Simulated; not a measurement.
Run report: Hf₂SnC, single-point calculation

System: Hf₂SnC (P6₃/mmc, 8 atoms in the cell).
Method: DFT PBE, scalar-relativistic, plane waves, PAW, no spin polarisation.

The structure derives from a Materials Project entry.

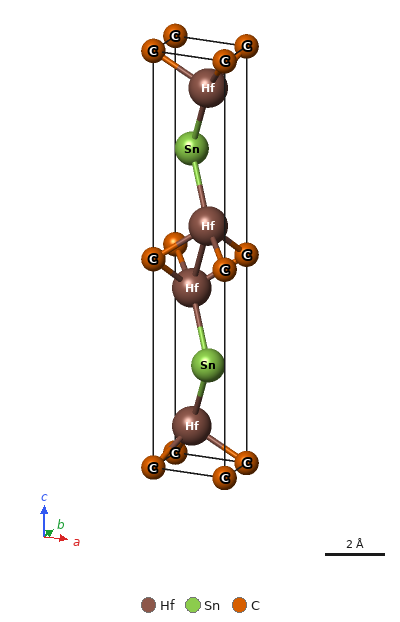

Fig. 1: The input geometry (ball-and-stick view of the cell of the calculation, seen slightly off an axis).

## The input
```yaml
crystal:
  lattice:
    - [3.3267918323, 0.0, 0.0]
    - [-1.6633959161, 2.8810862398, 0.0]
    - [0.0, 0.0, 14.41627952]
  atoms:
    - { symbol: Hf, position: [0.33333333, 0.66666667, 0.08438765] }
    - { symbol: Hf, position: [0.66666667, 0.33333333, 0.58438765] }
    - { symbol: Hf, position: [0.66666667, 0.33333333, 0.91561235] }
    - { symbol: Hf, position: [0.33333333, 0.66666667, 0.41561235] }
    - { symbol: Sn, position: [0.33333333, 0.66666667, 0.75] }
    - { symbol: Sn, position: [0.66666667, 0.33333333, 0.25] }
    - { symbol: C, position: [0.0, 0.0, 0.0] }
    - { symbol: C, position: [0.0, 0.0, 0.5] }
basis:
  ecutwfc: 420
  fft_grid_basis: typed
kpoints:
  mp_grid: { grid: [12, 12, 4] }
hamiltonian:
  xc: pbe
  pseudopotentials: { kind: paw }
scf:
  occupations: { method: gaussian, width: 0.05 }
output:
  forces: true
  stress: true
  eigenvalues: true
  bader: true
  write_density: true
  volumetric_format: npy
  elf: true
```

Launched with:
```bash
dft run input.yaml --threads 2 --pin off --max-ram 4096MiB --backend cpu --events-out ev --progress --plain --runs-dir out
```

## What the program printed
```
Engine: dft, aarch64-unknown-linux-gnu
Pseudopotentials: kind: paw
Pseudopotential: Hf, paw, valence charge 26, recommended cutoff 420 eV (normal), Hf.paw
Pseudopotential: Sn, paw, valence charge 14, recommended cutoff 420 eV (normal), Sn.paw
Pseudopotential: C, paw, valence charge 4, recommended cutoff 420 eV (normal), C.paw
Functional definition: PBE
  parameter kappa = 0.804
  parameter beta = 0.06672455060314922
  exchange = pbe_x(kappa = kappa, mu = beta*pi^2/3)
  correlation = pbe_c(beta = beta)
Crystal: 8 atoms, lattice volume = 138.177 Å³
Basis set: ecut = 420 eV, 2737 PW (Γ), exchange–correlation on 48×48×200 points (8 copies of the dense FFT grid, shifted against one another)
Bands: 84, of which v1, the nominal top of the filled ones, is band 70 counted from 1 (69 counted from 0)
Symmetry: 24 space group operations
Space group: P63/mmc (ITA 194), of the structure as read, at distance tolerance 5.2e-5 Å
k-points: 57 of 576
Non-local potential: Hf, projectors of the file, l = 0: 3, l = 1: 2, l = 2: 2, l = 3: 3
Non-local potential: Sn, projectors of the file, l = 0: 2, l = 1: 2, l = 2: 2, l = 3: 2
Non-local potential: C, projectors of the file, l = 0: 2, l = 1: 2, l = 2: 1
PAW form: soft (Blöchl's): semilocal exchange-correlation on the pseudo side does not see the compensation charge
PAW one-centre angular grid: Hf, 590 points (default); XC on 64 Gauss nodes
PAW one-centre angular grid: Sn, 590 points (default); XC on 64 Gauss nodes
PAW one-centre angular grid: C, 110 points (default); XC on 64 Gauss nodes
Initial density: superposition of atomic densities (neutral atoms: chi_scale 0, normalization atom), corrected by the library's trained network
Initial wavefunctions: pseudopotential atomic-orbital guess
Functional: x = pbe(κ = 0.804, μ = 0.2195149727645171), c = pbe(β = 0.06672455060314922)
SCF iter   1: F=—  HF=-75441.751142 eV  |F-HF|=—  |Δ(HF+E_count)|=         —  Δρ=3.07e-3  dr2=3.50e-2  ethr=1.77e-3  ⟨swp⟩=6.0  Hψ=15873  notcnv=0  defer=23
preconditioner: auto → Kerker (q_TF=auto, 2.734 Å⁻¹)  [metal: Δε(μ)=0.010 eV  Ē_g=18.011 eV  σ=0.050 eV  W_gap=0.11  n_scr=54 (ndim 8)  ℏωp=36.3 eV  f_vac=0.000  D(μ)=5.63/eV (n_scr^D=54)]
SCF iter   2: F=—  HF=-75441.748081 eV  |F-HF|=—  |Δ(HF+E_count)|=   3.06e-3  Δρ=1.77e-3  dr2=1.51e-2  ethr=2.50e-5  ⟨swp⟩=2.0  Hψ=5900  notcnv=0  defer=175
SCF iter   3: F=—  HF=-75441.746225 eV  |F-HF|=—  |Δ(HF+E_count)|=   1.86e-3  Δρ=4.55e-4  dr2=1.20e-3  ethr=1.08e-5  ⟨swp⟩=2.0  Hψ=5108  notcnv=0  defer=175
SCF iter   4: F=—  HF=-75441.745889 eV  |F-HF|=—  |Δ(HF+E_count)|=   3.36e-4  Δρ=3.05e-4  dr2=1.90e-4  ethr=8.60e-7  ⟨swp⟩=2.0  Hψ=8335  notcnv=0  defer=175
SCF iter   5: F=—  HF=-75441.745824 eV  |F-HF|=—  |Δ(HF+E_count)|=   6.54e-5  Δρ=1.35e-4  dr2=2.90e-5  ethr=1.36e-7  ⟨swp⟩=2.0  Hψ=6855  notcnv=0  defer=175
SCF iter   6: F=—  HF=-75441.745767 eV  |F-HF|=—  |Δ(HF+E_count)|=   5.74e-5  Δρ=3.00e-5  dr2=1.91e-6  ethr=2.07e-8  ⟨swp⟩=2.0  Hψ=6858  notcnv=0  defer=175
SCF iter   7: F=—  HF=-75441.745767 eV  |F-HF|=—  |Δ(HF+E_count)|=   1.76e-7  Δρ=1.03e-5  dr2=1.73e-7  ethr=1.37e-9  ⟨swp⟩=2.0  Hψ=8338  notcnv=0  defer=175
SCF iter   8: F=-75441.745767 eV  HF=-75441.745767 eV  |F-HF|=1.42e-8  |Δ(HF+E_count)|=   5.78e-8  Δρ=3.21e-6  dr2=1.65e-8  ethr=7.14e-11  ⟨swp⟩=9.4  Hψ=21201  notcnv=0
SCF 1 converged in 8 iterations: F = -75441.745767 eV  dr2 = 1.65e-8
  greatest PAW one-centre occupation: 0.998 electrons in one spin orbital (limit 2), on the Hf atom at site 3 (counted from 0), in its partial waves of l = 0
```

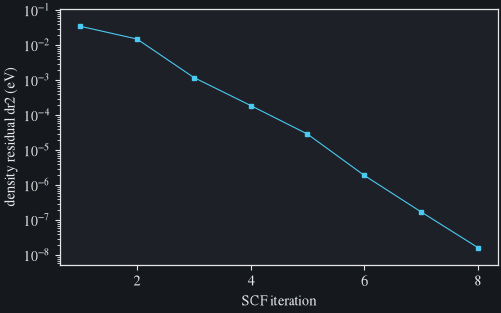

Fig. 2: Convergence of the self-consistent field: density residual dr2 against the SCF iteration. The residual falls at every step.

```
SCF converged after 8 iterations
Free energy (F): -75441.745767 eV
Harris-Foulkes:  -75441.745767 eV  (|F-HF|=1.42e-8)
Internal energy: -75441.738819 eV  (E = F + TS)
E sigma→0 (E₀):  -75441.742293 eV
Entropy (-TS):   -0.006948 eV (-0.869 meV/atom)
Fermi energy:    18.579891 eV
--- Per-component energies (eV) ---
  E_band       = 135.279345
  E_kinetic    = 2252.410058
  E_local      = -24470.882735  (includes V_loc(G=0)·N_el)
  E_nonlocal   = -4987.213071
  E_hartree    = 11879.526275
  E_xc         = -2065.351107
  E_vxc        = -1382.276236  (∫ρ·V_xc dr)
  E_paw        = -36183.911061  (= ΣΔE_a)
  E_vpaw       = 4964.198726  (= ΣTr[D̂ρ^β])
  E_aug_tail   = 0.000008  (compensation charges beyond the density's cutoff)
  E_ewald      = -21866.317186
  E_smearing   = -0.006948  (= −TS)
  E_closure    = 0.000000  (closes the sum)
  Σ components = -75441.745767   (vs F -75441.745767, Δ=0.00e0)
--- Forces (eV/Å), atoms counted from 1 ---
  atom   1  Hf    -0.00000000    -0.00000000     0.19359633
  atom   2  Hf     0.00000000     0.00000000     0.19359633
  atom   3  Hf     0.00000000     0.00000000    -0.19359633
  atom   4  Hf    -0.00000000    -0.00000000    -0.19359633
  atom   5  Sn    -0.00000000    -0.00000000     0.00000000
  atom   6  Sn     0.00000000     0.00000000     0.00000000
  atom   7  C     -0.00000000    -0.00000000     0.00000000
  atom   8  C     -0.00000000    -0.00000000    -0.00000000
  max |Σ_I F_I| component: 2.78e-17 eV/Å
--- Stress (GPa, compression-positive) ---
        2.691223       0.000000       0.000000
        0.000000       2.691223       0.000000
        0.000000       0.000000       2.583653
  P = ⅓ Tr σ = 2.6554 GPa (26.554 kbar)
--- Band table (eV; the first three rows and the last of 57) ---
  k-point 0: bands = ["-43.3018", "-43.3018", "-43.2587", "-43.2587", "-12.3977", "-12.3919", "-11.8840", "-11.8773", "-11.8206", "-11.8206", "-11.8206", "-11.8206", "-11.7442", "-11.7442", "-11.7441", "-11.7441", "-2.9227", "-2.9227", "-2.9227", "-2.9227", "-2.8284", "-2.8280", "-2.7637", "-2.7637", "-2.7637", "-2.7637", "6.2940", "6.4133", "6.7166", "6.7169", "6.7280", "6.7280", "6.7292", "6.7292", "6.7455", "6.7455", "6.7456", "6.7456", "6.7551", "6.7553", "6.7677", "6.7683", "6.7815", "6.7815", "6.7829", "6.7829", "6.7878", "6.7878", "6.7879", "6.7879", "6.8261", "6.8261", "6.8293", "6.8293", "6.9551", "7.1632", "8.1711", "8.8737", "11.9867", "13.0551", "14.7446", "15.4058", "15.4058", "15.4358", "15.4358", "16.0187", "18.6341", "19.3251", "19.4273", "19.4273", "19.4724", "19.4724", "20.8243", "20.8243", "21.2239", "21.2239", "21.7953", "22.3038", "22.3038", "22.3132", "22.3835", "22.3850", "22.3850", "23.7765"]
  k-point 1: bands = ["-43.3018", "-43.3018", "-43.2587", "-43.2587", "-12.3969", "-12.3928", "-11.8830", "-11.8783", "-11.8206", "-11.8206", "-11.8206", "-11.8206", "-11.7442", "-11.7442", "-11.7441", "-11.7441", "-2.9227", "-2.9227", "-2.9227", "-2.9227", "-2.8284", "-2.8280", "-2.7637", "-2.7637", "-2.7637", "-2.7637", "6.3121", "6.3968", "6.7167", "6.7169", "6.7281", "6.7281", "6.7290", "6.7290", "6.7456", "6.7456", "6.7456", "6.7456", "6.7551", "6.7553", "6.7678", "6.7682", "6.7817", "6.7817", "6.7827", "6.7827", "6.7878", "6.7878", "6.7879", "6.7879", "6.8261", "6.8261", "6.8293", "6.8293", "6.9736", "7.1148", "8.2827", "8.7718", "12.1231", "12.8556", "14.9639", "15.4102", "15.4102", "15.4314", "15.4314", "15.8365", "18.7666", "19.2476", "19.4342", "19.4342", "19.4661", "19.4661", "20.8726", "20.8726", "21.1521", "21.1521", "21.9217", "22.3155", "22.3155", "22.3213", "22.3729", "22.3729", "22.3759", "22.9807"]
  k-point 2: bands = ["-43.3018", "-43.3018", "-43.2587", "-43.2587", "-12.3949", "-12.3949", "-11.8806", "-11.8806", "-11.8206", "-11.8206", "-11.8206", "-11.8206", "-11.7441", "-11.7441", "-11.7441", "-11.7441", "-2.9227", "-2.9227", "-2.9227", "-2.9227", "-2.8282", "-2.8282", "-2.7637", "-2.7637", "-2.7637", "-2.7637", "6.3553", "6.3553", "6.7168", "6.7168", "6.7286", "6.7286", "6.7286", "6.7286", "6.7456", "6.7456", "6.7456", "6.7456", "6.7552", "6.7552", "6.7680", "6.7680", "6.7822", "6.7822", "6.7822", "6.7822", "6.7879", "6.7879", "6.7879", "6.7879", "6.8261", "6.8261", "6.8293", "6.8293", "7.0307", "7.0307", "8.5310", "8.5310", "12.4638", "12.4638", "15.4140", "15.4140", "15.4208", "15.4208", "15.4208", "15.4208", "19.0332", "19.0332", "19.4504", "19.4504", "19.4504", "19.4504", "21.0012", "21.0012", "21.0012", "21.0012", "22.2816", "22.2816", "22.3441", "22.3441", "22.3441", "22.3441", "22.3863", "22.3863"]
  k-point 56: bands = ["-43.2550", "-43.2550", "-43.2550", "-43.2550", "-12.2287", "-12.2287", "-12.2282", "-12.2282", "-12.2144", "-12.2144", "-11.9925", "-11.9925", "-11.8979", "-11.8979", "-11.8974", "-11.8974", "-2.8495", "-2.8495", "-2.8439", "-2.8439", "-2.8240", "-2.8240", "-2.8197", "-2.8197", "-2.7195", "-2.7195", "6.6511", "6.6511", "6.7374", "6.7374", "6.7380", "6.7380", "6.7386", "6.7386", "6.7603", "6.7603", "6.7605", "6.7605", "6.7613", "6.7613", "6.7726", "6.7726", "6.7727", "6.7727", "6.7811", "6.7811", "6.7816", "6.7816", "6.7843", "6.7843", "6.8087", "6.8087", "6.8087", "6.8087", "8.3854", "8.3854", "12.5168", "12.5168", "13.9158", "13.9158", "14.2731", "14.2731", "15.0692", "15.0692", "15.8145", "15.8145", "15.8218", "15.8218", "16.4758", "16.4758", "18.5756", "18.5756", "19.6070", "19.6070", "20.9841", "20.9841", "21.4373", "21.4373", "21.8218", "21.8218", "23.0212", "23.0212", "23.5646", "23.5646"]
--- Bader charges: 8 sites ---
  site symbol  charge [e]  shift [e]
     0     Hf      1.5237     0.0007
     1     Hf      1.5237     0.0007
     2     Hf      1.5237     0.0007
     3     Hf      1.5237     0.0007
     4     Sn     -0.8839     0.0000
     5     Sn     -0.8839     0.0000
     6      C     -2.1635     0.0014
     7      C     -2.1635     0.0014
  estimated error of the sums over rays = 5.6e-4 e
```

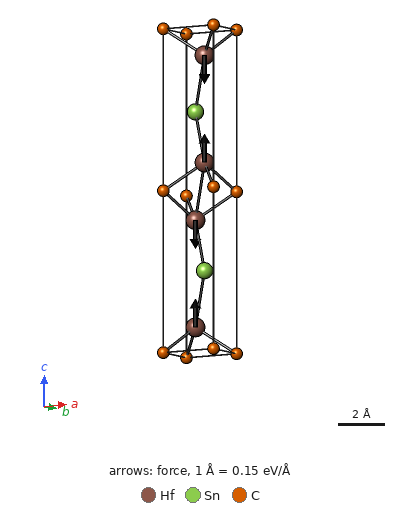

Fig. 3: Forces on the atoms as black arrows (ball-and-stick view of the cell of the calculation, seen at an oblique angle). The largest act on all 4 Hf atoms (0.19 eV/Å). Atoms are counted from 1 in the order of the input and aren't labelled in the picture. The geometry is not a stationary point of this energy.

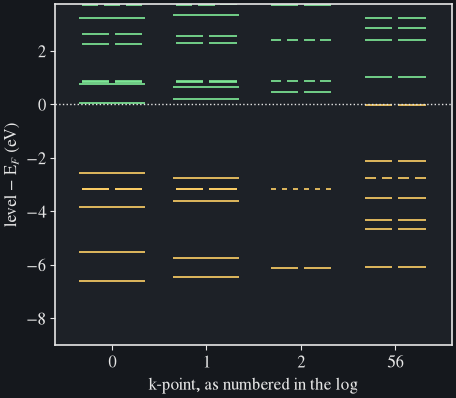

Fig. 4: Kohn–Sham levels near the Fermi level (dotted) at the few k-points that the log prints; levels within 0.02 eV of each other stand side by side. The system is metallic on the full mesh.

## Summary

```json
{"quantity": "outcome", "value": "converged"}
{"quantity": "space group (tolerance 0.01 Å)", "value": "P6₃/mmc (194)"}
{"quantity": "electrons treated", "value": "140"}
{"quantity": "free energy", "value": "−75441.7458 eV"}
{"quantity": "Fermi energy", "value": "18.580 eV"}
{"quantity": "gap on the k-point mesh", "value": "none (metallic)"}
{"quantity": "pressure", "value": "2.66 GPa"}
{"quantity": "largest force (length of the vector)", "value": "0.194 eV/Å"}
{"quantity": "hardware", "value": "2 threads of Arm Neoverse N1, 98 GiB of memory available, shared host"}
{"quantity": "wall time", "value": "77 s (CPU time 2.5 min)"}
{"quantity": "peak memory", "value": "0.76 GiB"}
```

## Remarks

Spin–orbit coupling is left out, which matters for Hf.
